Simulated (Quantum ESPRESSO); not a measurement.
# NaF and NaCl: how the bands change down the column

NaF and NaCl in one structure type (Fm3̄m), both from a PBE calculation by Quantum ESPRESSO. They differ in one element alone, F and Cl, which stand in one column of the periodic table. Each panel has its zero at its own valence-band top.

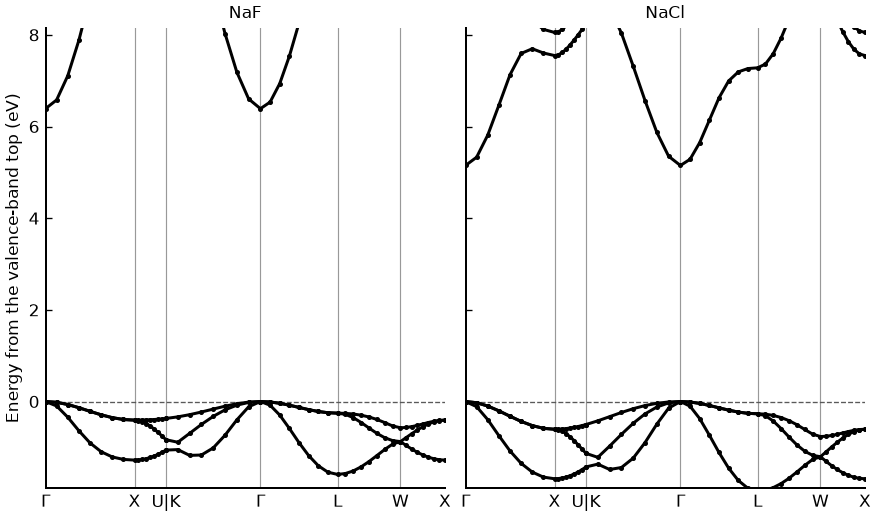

| compound | a (Å) | gap on the path (eV) | kind | valence top | conduction bottom |
| --- | --- | --- | --- | --- | --- |
| NaF | 4.62 | 6.39 | direct | Γ | Γ |
| NaCl | 5.62 | 5.15 | direct | Γ | Γ |

From NaF to NaCl the gap falls, from 6.39 to 5.15 eV. Both gaps are direct on this path.

Measured cost of this study's runs, whether or not they are used above (Quantum ESPRESSO's pw.x, PBE, 2 atoms, cutoff 76 Ry), on shared hosts:

| run | formula | k-mesh | hardware | wall time |
| --- | --- | --- | --- | --- |
| SCF | NaF | 8×8×8 | 4 MPI ranks of Arm Neoverse V2 | 3 s |
| bands at fixed density | NaF | – | 4 MPI ranks of Arm Neoverse V2 | 1.8 s |
| SCF | NaCl | 6×6×6 | 4 MPI ranks of Arm Neoverse V1 | 4.3 s |
| bands at fixed density | NaCl | – | 4 MPI ranks of Arm Neoverse V1 | 4.6 s |

Each time is that of one step. Some steps read the files of earlier runs, which need not all be listed here.

[This study's Quantum ESPRESSO runs used version 7.5.]
